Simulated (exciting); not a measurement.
# Electron–core-hole interaction in the Mg K spectrum of MgF2 (Sellaite)

Aim: the Mg K absorption edge of MgF2 (Sellaite) with the electron–hole interaction treated explicitly, and what each term of the kernel does.

Calculated with exciting sodium; X-ray absorption, core-level Bethe-Salpeter equation, exchange and statically screened direct term, Tamm-Dancoff, all-electron LAPW+lo PBEsol.

### Step 1. Set-up

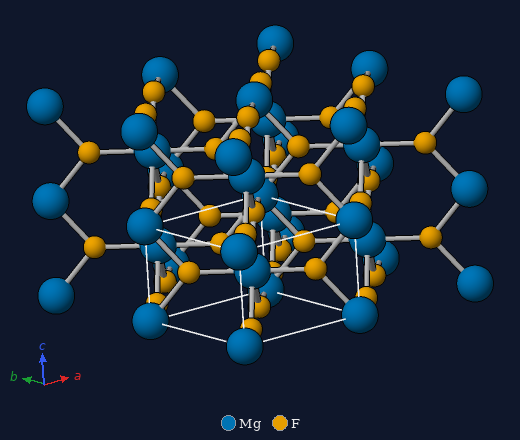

The starting structure, seen from a free direction (magnesium blue, fluorine orange). 2×2×2 cells are drawn. Some periodic images of atoms are drawn too.

Coordinates:

```cif
data_structure
_symmetry_space_group_name_H-M 'P4_2/mnm'
_symmetry_Int_Tables_number 136
_cell_length_a 4.6250
_cell_length_b 4.6250
_cell_length_c 3.0520
_cell_angle_alpha 90.000
_cell_angle_beta 90.000
_cell_angle_gamma 90.000
_cell_volume 65.28
loop_
_atom_site_label
_atom_site_type_symbol
_atom_site_symmetry_multiplicity
_atom_site_Wyckoff_symbol
_atom_site_fract_x
_atom_site_fract_y
_atom_site_fract_z
_atom_site_occupancy
Mg1 Mg 2 a 0.50000 0.50000 0.50000 1
F1 F 4 f 0.80300 0.19700 0.50000 1
```

Differences between curves are given as r.m.s. difference over r.m.s. height.

### Step 2. The self-consistent potential

The species files are the program's own, with muffin-tin radii set in the input.

The input, input.xml:

```
<input>
  <title>MgF2</title>
  <structure speciespath="." autormt="false" epslat="1.0e-5">
    <crystal>
      <basevect>8.7399833248 0.0000000000 0.0000000000</basevect>
      <basevect>0.0000000000 8.7399833248 0.0000000000</basevect>
      <basevect>0.0000000000 0.0000000000 5.7674441313</basevect>
    </crystal>
    <species speciesfile="Mg.xml" rmt="2.106">
      <atom coord="0.5000000000 0.5000000000 0.5000000000"/>
      <atom coord="0.0000000000 0.0000000000 0.0000000000"/>
    </species>
    <species speciesfile="F.xml" rmt="1.527">
      <atom coord="0.8030000000 0.1970000000 0.5000000000"/>
      <atom coord="0.6970000000 0.6970000000 0.0000000000"/>
      <atom coord="0.1970000000 0.8030000000 0.5000000000"/>
      <atom coord="0.3030000000 0.3030000000 0.0000000000"/>
    </species>
  </structure>
  <groundstate do="fromscratch" xctype="GGA_PBE_SOL" ngridk="3 3 5" rgkmax="7" gmaxvr="14" nempty="8" swidth="0.001" maxscl="100" epsengy="1e-5"/>
</input>
```

Started as:

```sh
$ OMP_NUM_THREADS=1 mpirun -n 4 exciting
```

Numbers of over 12 decimals in the logs are rounded to 6 here.

The program printed:

```text
EXCITING SODIUM started
********************************************************************************
* Ground-state run starting from atomic densities                              *
********************************************************************************
+ Starting initialization                                                      +
[... lattice and species ...]
 Spin treatment                             :    spin-unpolarised
 Number of Bravais lattice symmetries       :      16
[...]
+ Self-consistent loop stopped                                                 +
 STATE.OUT is written
********************************************************************************
* Groundstate module stopped                                                   *
********************************************************************************
 Total time spent (seconds)                 :        67.18
- CAUTION! Warnings have been written in file WARNING.OUT !                    -
| EXCITING SODIUM stopped                                                      =
[key lines of the parts left out:]
Total energy                               :      -798.66490804
Fermi energy                               :         0.10434895
```

It took 69 s on 4 MPI ranks of Arm Neoverse V1, shared host.

The warnings file holds hints only, no warning.

The mesh shows a gap of 6.97 eV. Core levels (Dirac, from the valence top):

| atom | level | energy (eV) |
| --- | --- | --- |
| Mg | 1s1/2 | -1247.3 |
| F | 1s1/2 | -649.4 |

### Step 3. A richer basis for the empty states

Each species file gets more local orbitals, built from u and its energy derivative at 0.15 Ha and u at 0.9 Ha.

input.xml is that of step 2.

The input, SPECIES.xml, added lines:

```
<lo l="L">  <!-- L = 0, 1, 2 -->
  <wf matchingOrder="0" trialEnergy="0.1500" searchE="false"/>
  <wf matchingOrder="1" trialEnergy="0.1500" searchE="false"/>
  <wf matchingOrder="0" trialEnergy="0.9000" searchE="false"/>
</lo>
```

Started as:

```sh
$ OMP_NUM_THREADS=1 mpirun -n 4 exciting
```

The program printed:

```text
EXCITING SODIUM started
********************************************************************************
* Ground-state run starting from atomic densities                              *
********************************************************************************
+ Starting initialization                                                      +
[... lattice and species ...]
 Spin treatment                             :    spin-unpolarised
 Number of Bravais lattice symmetries       :      16
[...]
+ Self-consistent loop stopped                                                 +
 STATE.OUT is written
********************************************************************************
* Groundstate module stopped                                                   *
********************************************************************************
 Total time spent (seconds)                 :        59.95
- CAUTION! Warnings have been written in file WARNING.OUT !                    -
| EXCITING SODIUM stopped                                                      =
[key lines of the parts left out:]
Total energy                               :      -798.66747184
Fermi energy                               :         0.10534474
```

Wall time 62 s (4 MPI ranks).

Against the first ground state the total energy moves by -12 meV an atom and the gap by -0.02 eV.

### Step 4. Screening, kernels and BSE for Mg atom 1

The absorber has 6 F at 1.98 Å (octahedral, site symmetry mmm).

Edit input.xml of step 3 so:

```diff
@@ -19,3 +19,20 @@
   </structure>
-  <groundstate do="fromscratch" xctype="GGA_PBE_SOL" ngridk="3 3 5" rgkmax="7" gmaxvr="14" nempty="8" swidth="0.001" maxscl="100" epsengy="1e-5"/>
+  <groundstate do="skip" xctype="GGA_PBE_SOL" ngridk="3 3 5" rgkmax="7" gmaxvr="14" nempty="8" swidth="0.001" maxscl="100" epsengy="1e-5"/>
+  <xs xstype="BSE" ngridk="3 3 5" ngridq="3 3 5" vkloff="0.097 0.273 0.493" rgkmax="7" nempty="28" gqmax="3" lmaxapwwf="5" lmaxemat="2" broad="0.01654" tevout="true">
+    <energywindow intv="45.654 47.271" points="440"/>
+    <screening screentype="full" nempty="49"/>
+    <BSE xas="true" xasspecies="1" xasatom="1" xasedge="K" bsetype="singlet" nstlxas="1 24"/>
+    <qpointset>
+      <qpoint>0 0 0</qpoint>
+    </qpointset>
+    <plan>
+      <doonly task="xsgeneigvec"/>
+      <doonly task="writepmatxs"/>
+      <doonly task="scrgeneigvec"/>
+      <doonly task="scrwritepmat"/>
+      <doonly task="screen"/>
+      <doonly task="scrcoulint"/>
+      <doonly task="exccoulint"/>
+    </plan>
+  </xs>
 </input>
```

The input, input.xml for the last start (plan only):

```
  <plan>
    <doonly task="bse"/>
  </plan>
```

Started as:

```sh
$ OMP_NUM_THREADS=1 mpirun -n 4 exciting
$ OMP_NUM_THREADS=4 exciting
```

The program printed:

```text
| EXCITING SODIUM started for task xsgeneigvec ( 301)                          =
One-shot GS runs for BSE calculations
One-shot GS runs for k+qmt/2 grids
Info(xsgeneigvec): Generating eigenvectors for Q-point      1
Info(xsgeneigvec): Generation of eigenvectors finished
| EXCITING SODIUM started for task writepmatxs ( 320)                          =
Info(writepmatxs): Momentum matrix elements finished
| EXCITING SODIUM started for task scrgeneigvec ( 401)                         =
One-shot GS runs for BSE calculations
One-shot GS runs for k+qmt/2 grids
[...]
Info(setup_bse_block): Setting up RR part of hamiltonian
Info(setup_bse_block): Singlet spin state
Info(bse): Diagonalizing RR Hamiltonian (TDA)
Info(bse): Invoking Lapack routine ZHEEVR
      2160 eigen solutions found in the interval:
         i1=       1 i2=    2160
Info(bse): Writing excition energies and oscillator strengths to text file.
Info(makespectrum_dist): Making spectrum using formula for coupling with time reversed AR basis.
Info(makespectrum_dist): Using formalism for vanishing momentum transfer.
Info(writederived): Writing quantities derived from the macroscopic dielectric function.
Info(bselauncher): Spectrum finished for iqmt=  1
Info(bselauncher): All done for BSE type singlet
```

Wall time 11 min (4 MPI ranks).

Wall time by task: xsgeneigvec 15 s, writepmatxs 6.7 s, scrgeneigvec 14 s, scrwritepmat 4.8 s, screen 2.8 min, scrcoulint 3 min, exccoulint 4.3 min, bse 6.7 s.

The Mg K spectrum of Mg atom 1 (energy from the Kohn–Sham onset, core level to the lowest empty state found on the meshes used, 1254.30 eV; the ground-state mesh sets it, and the shifted mesh has its lowest transition 0.41 eV above it; Im ε scaled to the maximum of the singlet run; cut below the end of the band set):

| E (eV) | isotropic | ε ⊥ c | ε ∥ c |
| --- | --- | --- | --- |
| -4.0 | 0.03 | 0.03 | 0.02 |
| -3.0 | 0.04 | 0.04 | 0.03 |
| -2.0 | 0.07 | 0.08 | 0.06 |
| -1.0 | 0.21 | 0.23 | 0.16 |
| 0.0 | 0.64 | 0.75 | 0.42 |
| 1.0 | 0.93 | 1.06 | 0.67 |
| 2.0 | 0.84 | 0.85 | 0.82 |
| 3.0 | 0.79 | 0.71 | 0.93 |
| 4.0 | 0.58 | 0.52 | 0.69 |
| 5.0 | 0.79 | 0.69 | 0.98 |
| 6.0 | 0.82 | 0.77 | 0.92 |
| 7.0 | 0.71 | 0.71 | 0.72 |
| 8.0 | 0.53 | 0.50 | 0.60 |
| 9.0 | 0.29 | 0.23 | 0.42 |
| 10.0 | 0.28 | 0.19 | 0.46 |
| 11.0 | 0.22 | 0.18 | 0.31 |
| 12.0 | 0.28 | 0.30 | 0.23 |
| 13.0 | 0.20 | 0.23 | 0.13 |
| 14.0 | 0.22 | 0.26 | 0.13 |
| 15.0 | 0.18 | 0.19 | 0.16 |
| 16.0 | 0.15 | 0.16 | 0.12 |
| 17.0 | 0.13 | 0.14 | 0.11 |
| 18.0 | 0.12 | 0.11 | 0.13 |
| 19.0 | 0.16 | 0.17 | 0.15 |

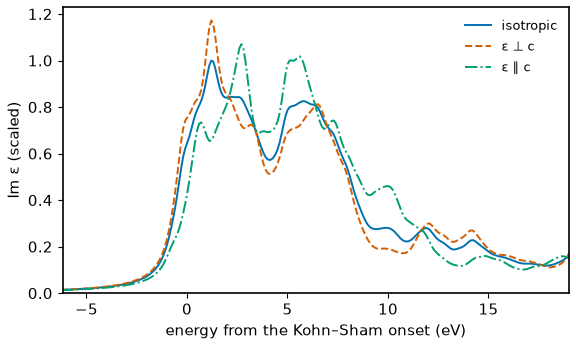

The Mg K edge of Mg atom 1.

Maxima (height): 1.2 eV (1.00), 5.8 eV (0.83), 11.9 eV (0.28) and 14.2 eV (0.23).

The Hamiltonian has 2160 rows. The lowest groups of eigenvalues and the brightest ones, on the scale above (the program counts from the shifted mesh's onset, 0.41 eV higher). Core spinors bring spin-forbidden partners, so dark means forbidden by spin or by symmetry, and the shifted mesh splits states that symmetry would keep together:

| energy (eV) | states within 10 meV | relative strength |
| --- | --- | --- |
| -2.501 | 2 | dark |
| -0.732 | 2 | 0.086 |
| -0.672 | 2 | 0.13 |
| -0.306 | 2 | 0.25 |
| -0.147 | 4 | 1.00 |
| 0.230 | 2 | 0.15 |
| 0.329 | 2 | 0.59 |
| 1.115 | 2 | 0.89 |
| 1.241 | 2 | 0.60 |
| 1.328 | 2 | 0.71 |
| 1.867 | 4 | 0.50 |
| 5.929 | 6 | 0.43 |

### Step 5. Independent particles

Edit input.xml of step 4 so:

```diff
@@ -23,3 +23,3 @@
     <screening screentype="full" nempty="49"/>
-    <BSE xas="true" xasspecies="1" xasatom="1" xasedge="K" bsetype="singlet" nstlxas="1 24"/>
+    <BSE xas="true" xasspecies="1" xasatom="1" xasedge="K" bsetype="IP" nstlxas="1 24"/>
     <qpointset>
@@ -28,9 +28,3 @@
     <plan>
-      <doonly task="xsgeneigvec"/>
-      <doonly task="writepmatxs"/>
-      <doonly task="scrgeneigvec"/>
-      <doonly task="scrwritepmat"/>
-      <doonly task="screen"/>
-      <doonly task="scrcoulint"/>
-      <doonly task="exccoulint"/>
+      <doonly task="bse"/>
     </plan>
```

Started as:

```sh
$ OMP_NUM_THREADS=4 exciting
```

The program printed:

```text
| EXCITING SODIUM started for task bse ( 445)                                  =
Info(bselauncher): Init time:    0.415084
Info(bselauncher): Setting up and diagonalizing BSE Hamiltonian.
Info(bselauncher): Using momentum transfer vectors from list :   1 to  1
Info(bselauncher): Distributing qmt-points over   1 processes.
Info(bselauncher): BSE type: IP
Info(bselauncher): Momentum transfer list index: iqmt=  1
Info(bselauncher): Momentum transfer: vqmtl=   0.000   0.000   0.000
Info(bse): Inspecting occupations...
Info(setranges_modxs): Number of non-reduced k-points:       45
[...]
highest unoccupied state:  48
  Opening gap with a scissor of:      0.000/H      0.000/eV
Info(select_transitions): Number of participating transitions:    2160
Info(bse): Selecting transitions...
Info(bse):bsegap (eV):  1254.709737
Info(bse): IP requested, nothing much to do
Info(bse): Writing excition energies and oscillator strengths to text file.
Info(makespectrum_dist): Making spectrum using formula for coupling with time reversed AR basis.
Info(makespectrum_dist): Using formalism for vanishing momentum transfer.
Info(writederived): Writing quantities derived from the macroscopic dielectric function.
Info(bselauncher): Spectrum finished for iqmt=  1
Info(bselauncher): All done for BSE type IP
```

Run time: 1.5 s. Hardware: 4 threads.

Maxima (height): 5.5 eV (0.32), 10.8 eV (1.21), 13.7 eV (0.74), 16.0 eV (0.56) and 17.2 eV (0.50); 1 lower ones aren't listed. The spectrum differs from the singlet run by 101 % r.m.s. Moving the earlier curve by +8.0 eV leaves 40 %. The highest maximum lies at 10.8 eV (1.21), against 1.2 eV (1.00).

### Step 6. Exchange alone

Edit input.xml of step 5 so:

```diff
@@ -23,3 +23,3 @@
     <screening screentype="full" nempty="49"/>
-    <BSE xas="true" xasspecies="1" xasatom="1" xasedge="K" bsetype="IP" nstlxas="1 24"/>
+    <BSE xas="true" xasspecies="1" xasatom="1" xasedge="K" bsetype="RPA" nstlxas="1 24"/>
     <qpointset>
```

Started as:

```sh
$ OMP_NUM_THREADS=4 exciting
```

The program printed:

```text
| EXCITING SODIUM started for task bse ( 445)                                  =
Info(bselauncher): Init time:    0.414119
Info(bselauncher): Setting up and diagonalizing BSE Hamiltonian.
Info(bselauncher): Using momentum transfer vectors from list :   1 to  1
Info(bselauncher): Distributing qmt-points over   1 processes.
Info(bselauncher): BSE type: RPA
Info(bselauncher): Momentum transfer list index: iqmt=  1
Info(bselauncher): Momentum transfer: vqmtl=   0.000   0.000   0.000
Info(bse): Inspecting occupations...
Info(setranges_modxs): Number of non-reduced k-points:       45
[...]
Info(setup_bse_block): Setting up RR part of hamiltonian
Info(setup_bse_block): Using RPA approximation
Info(bse): Diagonalizing RR Hamiltonian (TDA)
Info(bse): Invoking Lapack routine ZHEEVR
      2160 eigen solutions found in the interval:
         i1=       1 i2=    2160
Info(bse): Writing excition energies and oscillator strengths to text file.
Info(makespectrum_dist): Making spectrum using formula for coupling with time reversed AR basis.
Info(makespectrum_dist): Using formalism for vanishing momentum transfer.
Info(writederived): Writing quantities derived from the macroscopic dielectric function.
Info(bselauncher): Spectrum finished for iqmt=  1
Info(bselauncher): All done for BSE type RPA
```

The job ended after 7.5 s (4 threads).

Maxima (height): 5.5 eV (0.32), 10.8 eV (1.20), 13.7 eV (0.74), 16.0 eV (0.56) and 17.2 eV (0.50); 1 lower ones aren't listed. The spectrum is that of the independent-particle run within 1 %.

### Step 7. Direct term alone

Edit input.xml of step 6 so:

```diff
@@ -23,3 +23,3 @@
     <screening screentype="full" nempty="49"/>
-    <BSE xas="true" xasspecies="1" xasatom="1" xasedge="K" bsetype="RPA" nstlxas="1 24"/>
+    <BSE xas="true" xasspecies="1" xasatom="1" xasedge="K" bsetype="triplet" nstlxas="1 24"/>
     <qpointset>
```

Started as:

```sh
$ OMP_NUM_THREADS=4 exciting
```

The program printed:

```text
| EXCITING SODIUM started for task bse ( 445)                                  =
Info(bselauncher): Init time:    0.412518
Info(bselauncher): Setting up and diagonalizing BSE Hamiltonian.
Info(bselauncher): Using momentum transfer vectors from list :   1 to  1
Info(bselauncher): Distributing qmt-points over   1 processes.
Info(bselauncher): BSE type: triplet
Info(bselauncher): Momentum transfer list index: iqmt=  1
Info(bselauncher): Momentum transfer: vqmtl=   0.000   0.000   0.000
Info(bse): Inspecting occupations...
[...]
Info(setup_bse_block): Setting up RR part of hamiltonian
Info(setup_bse_block): Triplet spin state
Info(bse): Diagonalizing RR Hamiltonian (TDA)
Info(bse): Invoking Lapack routine ZHEEVR
      2160 eigen solutions found in the interval:
         i1=       1 i2=    2160
Info(bse): Writing excition energies and oscillator strengths to text file.
Info(makespectrum_dist): Making spectrum using formula for coupling with time reversed AR basis.
Info(makespectrum_dist): Using formalism for vanishing momentum transfer.
Info(writederived): Writing quantities derived from the macroscopic dielectric function.
Info(bselauncher): Spectrum finished for iqmt=  1
Info(bselauncher): All done for BSE type triplet
```

Run time: 7.5 s. Hardware: 4 threads.

Maxima (height): 1.2 eV (1.01), 5.8 eV (0.82), 11.9 eV (0.28) and 14.2 eV (0.23). The spectrum is that of the singlet run within 1 %.

(Continued in part 2 of 2.)

[Banner, clock and machine lines of the logs are left out without a mark of their own.]

[Logs are printed without paths, hosts, clocks, repeated set-up lines and the standing remarks that a program may print on its own settings, such as how far it seeks lower states.]

[Hosts, paths, dates, database ids (printed as entryN), source tags and the programs' standing remarks are cut or masked in the printed files.]
